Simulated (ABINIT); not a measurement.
# Calcium (Fm-3m): phonons and their coupling to the electrons, part 3 of 5

Wanted: the coupling constant λ of Calcium (Fm-3m) at ambient pressure.

ABINIT 10.8.3; DFT LDA, scalar-relativistic, plane waves, PseudoDojo norm-conserving pseudopotentials.

So far. Step 3 (Relaxation): The volume changes by -12.7 % in this run and stands -12.7 % from the first cell. The relaxed cell has a = 5.342 Å (conventional setting).

### 7. Interpolated phonon bands

anaddb transforms the dynamical matrices to force constants and back along the path; points of the mesh come back as solved, but for the sum rule and, in polar crystals, the LO-TO term at Γ; the rest is interpolation.

anaddb.abi reads:

```
ddb_filepath "all_DDB"
output_file "anaddb.abo"
outdata_prefix "anaddb"
ifcflag 1
ngqpt 4 4 4
nqshft 1
q1shft 0.0 0.0 0.0
asr 1
chneut 0
dipdip 0
dipquad 0
quadquad 0
enunit 0
eivec 0
nph1l 62
qph1l 
    0.0 0.0 0.0 1.0
    0.05 0.0 0.05 1.0
    0.1 0.0 0.1 1.0
    0.15 0.0 0.15 1.0
    0.2 0.0 0.2 1.0
    0.25 0.0 0.25 1.0
    0.3 0.0 0.3 1.0
    0.35 0.0 0.35 1.0
    0.4 0.0 0.4 1.0
    0.45 0.0 0.45 1.0
    0.5 0.0 0.5 1.0
    0.5125 0.025 0.5125 1.0
    0.525 0.05 0.525 1.0
    0.5375 0.075 0.5375 1.0
    0.55 0.1 0.55 1.0
    0.5625 0.125 0.5625 1.0
    0.575 0.15 0.575 1.0
    0.5875 0.175 0.5875 1.0
    0.6 0.2 0.6 1.0
    0.6125 0.225 0.6125 1.0
    0.625 0.25 0.625 1.0
    0.375 0.375 0.75 1.0
    0.3375 0.3375 0.675 1.0
    0.3 0.3 0.6 1.0
    0.2625 0.2625 0.525 1.0
    0.225 0.225 0.45 1.0
    0.1875 0.1875 0.375 1.0
    0.15 0.15 0.3 1.0
    0.1125 0.1125 0.225 1.0
    0.075 0.075 0.15 1.0
    0.0375 0.0375 0.075 1.0
    0.0 0.0 0.0 1.0
    0.05 0.05 0.05 1.0
    0.1 0.1 0.1 1.0
    0.15 0.15 0.15 1.0
    0.2 0.2 0.2 1.0
    0.25 0.25 0.25 1.0
    0.3 0.3 0.3 1.0
    0.35 0.35 0.35 1.0
    0.4 0.4 0.4 1.0
    0.45 0.45 0.45 1.0
    0.5 0.5 0.5 1.0
    0.5 0.475 0.525 1.0
    0.5 0.45 0.55 1.0
    0.5 0.425 0.575 1.0
    0.5 0.4 0.6 1.0
    0.5 0.375 0.625 1.0
    0.5 0.35 0.65 1.0
    0.5 0.325 0.675 1.0
    0.5 0.3 0.7 1.0
    0.5 0.275 0.725 1.0
    0.5 0.25 0.75 1.0
    0.5 0.225 0.725 1.0
    0.5 0.2 0.7 1.0
    0.5 0.175 0.675 1.0
    0.5 0.15 0.65 1.0
    0.5 0.125 0.625 1.0
    0.5 0.1 0.6 1.0
    0.5 0.075 0.575 1.0
    0.5 0.05 0.55 1.0
    0.5 0.025 0.525 1.0
    0.5 0.0 0.5 1.0
```

mrgddb.in reads:

```
all_DDB
merged
8
dfpt_gammao_DDB
dfpt_qo_DS1_DDB
dfpt_qo_DS2_DDB
dfpt_qo_DS3_DDB
dfpt_qo_DS4_DDB
dfpt_qo_DS5_DDB
dfpt_qo_DS6_DDB
dfpt_qo_DS7_DDB
```

Run with:

```bash
$ mrgddb < mrgddb.in > mrgddb.log
$ OMP_NUM_THREADS=1 anaddb anaddb.abi > anaddb.log
```

Numbers of over 12 decimals in the logs are rounded to 6 here.

anaddb.abo, the main output file:

```text
[banners, grids, parts of the stress and lines that vanish by symmetry left out]
-outvars_anaddb: echo values of input variables ----------------------

 Flags :
[...]
Phonon wavevector (reduced coordinates) :  0.00000  0.00000  0.00000
 Phonon energies in Hartree :
[...]
Phonon frequencies in cm-1    :
-  0.000000E+00  0.000000E+00  0.000000E+00
[...]
Phonon wavevector (reduced coordinates) :  0.05000  0.00000  0.05000
 Phonon energies in Hartree :
[...]
Phonon frequencies in cm-1    :
-  2.079408E+01  2.079408E+01  2.358392E+01
[...]
Phonon wavevector (reduced coordinates) :  0.10000  0.00000  0.10000
 Phonon energies in Hartree :
[...]
Phonon frequencies in cm-1    :
-  4.098983E+01  4.098983E+01  4.727591E+01
[...]
Phonon wavevector (reduced coordinates) :  0.15000  0.00000  0.15000
 Phonon energies in Hartree :
[...]
Phonon frequencies in cm-1    :
-  6.011660E+01  6.011660E+01  7.103829E+01
[...]
Phonon wavevector (reduced coordinates) :  0.20000  0.00000  0.20000
 Phonon energies in Hartree :
[...]
Phonon frequencies in cm-1    :
-  7.783697E+01  7.783697E+01  9.453852E+01
  Phonon wavevector (reduced coordinates) :  0.25000  0.00000  0.25000
 Phonon energies in Hartree :
[...]
Phonon frequencies in cm-1    :
-  9.383332E+01  9.383332E+01  1.170604E+02
  Phonon wavevector (reduced coordinates) :  0.30000  0.00000  0.30000
 Phonon energies in Hartree :
[...]
Phonon frequencies in cm-1    :
-  1.077030E+02  1.077030E+02  1.375603E+02
  Phonon wavevector (reduced coordinates) :  0.35000  0.00000  0.35000
 Phonon energies in Hartree :
[...]
Phonon frequencies in cm-1    :
-  1.189780E+02  1.189780E+02  1.548718E+02
  Phonon wavevector (reduced coordinates) :  0.40000  0.00000  0.40000
 Phonon energies in Hartree :
[...]
Phonon frequencies in cm-1    :
-  1.272486E+02  1.272486E+02  1.679573E+02
  Phonon wavevector (reduced coordinates) :  0.45000  0.00000  0.45000
 Phonon energies in Hartree :
[...]
Phonon frequencies in cm-1    :
-  1.322676E+02  1.322676E+02  1.760776E+02
  Phonon wavevector (reduced coordinates) :  0.50000  0.00000  0.50000
 Phonon energies in Hartree :
[...]
Phonon frequencies in cm-1    :
-  1.339454E+02  1.339454E+02  1.788259E+02
  Phonon wavevector (reduced coordinates) :  0.51250  0.02500  0.51250
 Phonon energies in Hartree :
[...]
Phonon frequencies in cm-1    :
-  1.337695E+02  1.340446E+02  1.787147E+02
  Phonon wavevector (reduced coordinates) :  0.52500  0.05000  0.52500
 Phonon energies in Hartree :
[...]
Phonon frequencies in cm-1    :
-  1.332431E+02  1.343402E+02  1.783800E+02
  Phonon wavevector (reduced coordinates) :  0.53750  0.07500  0.53750
 Phonon energies in Hartree :
[...]
Phonon frequencies in cm-1    :
-  1.323695E+02  1.348256E+02  1.778188E+02
[...]
Phonon wavevector (reduced coordinates) :  0.50000  0.17500  0.67500
 Phonon energies in Hartree :
[...]
Phonon frequencies in cm-1    :
-  1.176636E+02  1.473755E+02  1.680157E+02
  Phonon wavevector (reduced coordinates) :  0.50000  0.15000  0.65000
 Phonon energies in Hartree :
[...]
Phonon frequencies in cm-1    :
-  1.207194E+02  1.441616E+02  1.708205E+02
  Phonon wavevector (reduced coordinates) :  0.50000  0.12500  0.62500
 Phonon energies in Hartree :
[...]
Phonon frequencies in cm-1    :
-  1.240004E+02  1.412581E+02  1.732456E+02
  Phonon wavevector (reduced coordinates) :  0.50000  0.10000  0.60000
 Phonon energies in Hartree :
[...]
Phonon frequencies in cm-1    :
-  1.271779E+02  1.387467E+02  1.752519E+02
  Phonon wavevector (reduced coordinates) :  0.50000  0.07500  0.57500
 Phonon energies in Hartree :
[...]
Phonon frequencies in cm-1    :
-  1.299617E+02  1.367020E+02  1.768179E+02
  Phonon wavevector (reduced coordinates) :  0.50000  0.05000  0.55000
 Phonon energies in Hartree :
[...]
Phonon frequencies in cm-1    :
-  1.321187E+02  1.351891E+02  1.779351E+02
  Phonon wavevector (reduced coordinates) :  0.50000  0.02500  0.52500
 Phonon energies in Hartree :
[...]
Phonon frequencies in cm-1    :
-  1.334803E+02  1.342592E+02  1.786035E+02
  Phonon wavevector (reduced coordinates) :  0.50000  0.00000  0.50000
 Phonon energies in Hartree :
[...]
Phonon frequencies in cm-1    :
-  1.339454E+02  1.339454E+02  1.788259E+02
-
```

Run time: 0.51 s. Hardware: 1 thread of Arm Neoverse V1, shared host.

Read from the output:

| Property | Result |
| --- | --- |
| lowest frequency on the path | 0 cm⁻¹ |

Anaddb. The phonon branches at the labelled points (cm⁻¹):

```
    point  branch 1  branch 2  branch 3
        Γ         0         0         0
        X       134       134       179
        U       117       142       167
jump to K       117       142       167
        Γ         0         0         0
        L        79        79       164
        W       113       158       158
        X       134       134       179
```

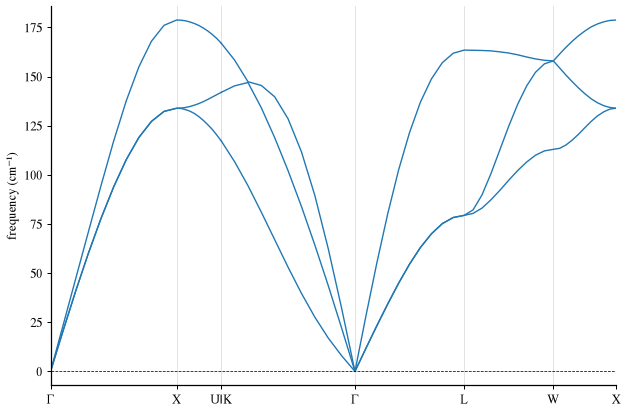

Phonon branches along the path.

All branches are real along the path.

### 8. Sums over the zone

Sums over the zone need many more wavevectors than were solved, so the interpolation is sampled on a dense mesh.

anaddb.abi reads:

```
ddb_filepath "all_DDB"
output_file "anaddb.abo"
outdata_prefix "anaddb"
ifcflag 1
ngqpt 4 4 4
nqshft 1
q1shft 0.0 0.0 0.0
asr 1
chneut 0
dipdip 0
dipquad 0
quadquad 0
prtdos 2
ng2qpt 15 15 15
dosdeltae 4.5563e-06
ntemper 11
temperinc 100.0
tempermin 0.0
```

Run with:

```bash
$ OMP_NUM_THREADS=1 anaddb anaddb.abi > anaddb.log
```

anaddb.abo, the main output file:

```text
[banners, grids, parts of the stress and lines that vanish by symmetry left out]
-outvars_anaddb: echo values of input variables ----------------------

 Flags :
     ifcflag         1
 Miscellaneous information :
         asr         1
      chneut         0
 Interatomic Force Constants Inputs :
      dipdip         0
     dipquad         0
    quadquad         0
      ifcana         0
      ifcout         0
 Description of grid 1 :
        brav         1
       ngqpt         4         4         4
      nqshft         1
      q1shft
                     0.00000000E+00  0.00000000E+00  0.00000000E+00
 Phonon DOS information :
   dosdeltae  4.55630000E-06
    dossmear  4.55633525E-06
 Description of grid 2 (Fourier interp. or BZ sampling):
      ng2qpt        15        15        15
      ngrids         4
      q2shft         0.00000000E+00  0.00000000E+00  0.00000000E+00

================================================================================

 read the DDB information and perform some checks

  ==== Info on the Cryst% object ====
 Real(R)+Recip(G) space primitive vectors, cartesian coordinates (Bohr,Bohr^-1):
 R(1)=  0.0000000  5.0473219  5.0473219  G(1)= -0.0990624  0.0990624  0.0990624
 R(2)=  5.0473219  0.0000000  5.0473219  G(2)=  0.0990624 -0.0990624  0.0990624
 R(3)=  5.0473219  5.0473219  0.0000000  G(3)=  0.0990624  0.0990624 -0.0990624
 Unit cell volume ucvol=  2.5716568E+02 bohr^3
 Angles (23,13,12)=  6.00000000E+01  6.00000000E+01  6.00000000E+01 degrees
 Time-reversal symmetry is present
 Reduced atomic positions [iatom, xred, symbol]:
    1)    0.0000000  0.0000000  0.0000000  Ca

 DDB file with 8 blocks has been read.

================================================================================

 Calculation of the interatomic forces

       Homogeneous q point set in the B.Z.
 Grid q points  :       64
  1)   0.00000000E+00  0.00000000E+00  0.00000000E+00
  2)   2.50000000E-01  0.00000000E+00  0.00000000E+00
  3)   5.00000000E-01  0.00000000E+00  0.00000000E+00
  4)  -2.50000000E-01  0.00000000E+00  0.00000000E+00
  5)   0.00000000E+00  2.50000000E-01  0.00000000E+00
  6)   2.50000000E-01  2.50000000E-01  0.00000000E+00
  7)   5.00000000E-01  2.50000000E-01  0.00000000E+00
  8)  -2.50000000E-01  2.50000000E-01  0.00000000E+00
  9)   0.00000000E+00  5.00000000E-01  0.00000000E+00
 10)   2.50000000E-01  5.00000000E-01  0.00000000E+00
 11)   5.00000000E-01  5.00000000E-01  0.00000000E+00
 12)  -2.50000000E-01  5.00000000E-01  0.00000000E+00
 13)   0.00000000E+00 -2.50000000E-01  0.00000000E+00
 14)   2.50000000E-01 -2.50000000E-01  0.00000000E+00
[...]
58)   2.50000000E-01  5.00000000E-01 -2.50000000E-01
 59)   5.00000000E-01  5.00000000E-01 -2.50000000E-01
 60)  -2.50000000E-01  5.00000000E-01 -2.50000000E-01
 61)   0.00000000E+00 -2.50000000E-01 -2.50000000E-01
 62)   2.50000000E-01 -2.50000000E-01 -2.50000000E-01
 63)   5.00000000E-01 -2.50000000E-01 -2.50000000E-01
 64)  -2.50000000E-01 -2.50000000E-01 -2.50000000E-01

 The interatomic forces have been obtained

================================================================================

 Calculation of phonon density of states

 Average speed of sound partial sums:     0.1419052167E-02 (at units)
-                                   =           3.1044 [km/s]

 Debye frequency from partial sums:     0.8697832059E-03 (Ha)
-                                 =     0.5722898575E+01 (THz)
-Debye temperature from partial sums:     0.2746558134E+03 (K)

 Average speed of sound:     0.1365138453E-02 (at units)
-                      =           2.9865 [km/s]

 Debye frequency from DOS:     0.8367377379E-03 (Ha)
-                        =     0.5505469839E+01 (THz)
-Debye temperature from DOS:     0.2642208799E+03 (K)

-
```

Wall time 0.57 s (1 thread).

This step gave:

```yaml
share_of_modes_beyond_3i_cm_minus1_on_the_dense_interpolated_mesh: 0
zero_point_energy_per_atom: 21.91 meV
heat_capacity_at_300_k: 24.24 J/(mol atoms K)
vibrational_entropy_at_300_k: 40.82 J/(mol atoms K)
```

The phonon density of states has structure finer than the step of the table below, so its rows give means over 20 cm⁻¹, whole bins alone (the curve runs from -30 to 209 cm⁻¹). Peaks (cm⁻¹: height): 113.0: 0.0330, 162.0: 0.0757.

Tetrahedra. Phonon density of states against wavenumber; means over each step:

```
wavenumber (cm⁻¹)  phonon density of states (1/cm⁻¹/cell)
              -20                                       0
                0                                  1.6e-5
               20                                  8.4e-4
               40                                 0.00370
               60                                 0.00850
               80                                  0.0199
              100                                  0.0290
              120                                  0.0276
              140                                  0.0259
              160                                  0.0315
              180                                 0.00266
```

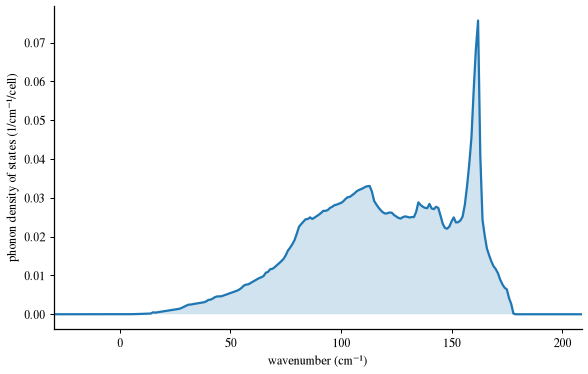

Phonon density of states against wavenumber.

Harmonic thermodynamic functions per atom, summed over the density of states scaled to three modes an atom; melting is ignored. Thermodynamic functions:

| T (K) | F_vib (meV/atom) | S (J/mol-atom/K) | C_V (J/mol-atom/K) |
| --- | --- | --- | --- |
| 0 | 21.91 | 0 | 0 |
| 50 | 21.13 | 5.227 | 10.84 |
| 100 | 15.57 | 16.01 | 19.55 |
| 200 | -9.54 | 31.14 | 23.4 |
| 300 | -47.14 | 40.82 | 24.24 |
| 400 | -93.25 | 47.84 | 24.54 |
| 500 | -145.8 | 53.33 | 24.69 |
| 600 | -203.5 | 57.84 | 24.77 |
| 700 | -265.4 | 61.66 | 24.81 |
| 800 | -331.1 | 64.98 | 24.84 |
| 900 | -400 | 67.91 | 24.86 |
| 1000 | -471.8 | 70.53 | 24.88 |

At 300 K the heat capacity has reached 97 % of the Dulong-Petit value.

### 9. Levels on a dense mesh

The coupling is a sum over pairs of states at the Fermi level and needs a much denser mesh than the density does.

nscf.abi reads:

```
# bands on a dense mesh
iscf -2
getden_filepath "gso_DEN"
tolwfr 1.0d-16
nbdbuf 2
prtwf 1

# basis, mesh and filling
ecut 30.0
ngkpt 16 16 16
nshiftk 1
shiftk 0.0 0.0 0.0
istwfk *1
occopt 7
tsmear 0.01
nband 11
nstep 100
diemac 1000000.0
prtebands 0
prtgsr 0

# cell and atoms
acell 7.137991092 7.137991092 7.137991092
rprim 
    0.0 0.7071067812 0.7071067812
    0.7071067812 0.0 0.7071067812
    0.7071067812 0.7071067812 0.0
ntypat 1
znucl 20
natom 1
typat 1
xred 
    0.0 0.0 0.0
pp_dirpath "./pseudo"
pseudos "Ca.upf"
```

Run with:

```bash
$ OMP_NUM_THREADS=1 mpirun -n 4 abinit nscf.abi > nscf.log
```

nscf.abo, the main output file:

```text
[banners, grids, parts of the stress and lines that vanish by symmetry left out]
- input  file    -> nscf.abi
- output file    -> nscf.abo
- root for input  files -> nscfi
[...]
Symmetries : space group Fm -3 m (#225); Bravais cF (face-center cubic)
[...]
mpw =        2044          nfft =       46656          nkpt =         145
[...]
== DATASET  1 ==================================================================
[...]
cutoff_energies: {ecut:  30.0, pawecutdg:  -1.0, }
[...]
-outvars: echo values of variables after computation
            acell      7.1379910920E+00  7.1379910920E+00  7.1379910920E+00 Bohr
================================================================================
```

It took 26 s on 4 MPI ranks.

(Continued in part 4 of 5.)

[Host names and launcher messages were left out of these logs when they were recorded.]

[Logs are printed without paths, hosts, clocks, repeated set-up lines and the standing remarks that a program may print on its own settings, such as how far it seeks lower states.]

[Hosts, paths, dates, database ids (printed as entryN), source tags and the programs' standing remarks are cut or masked in the printed files.]
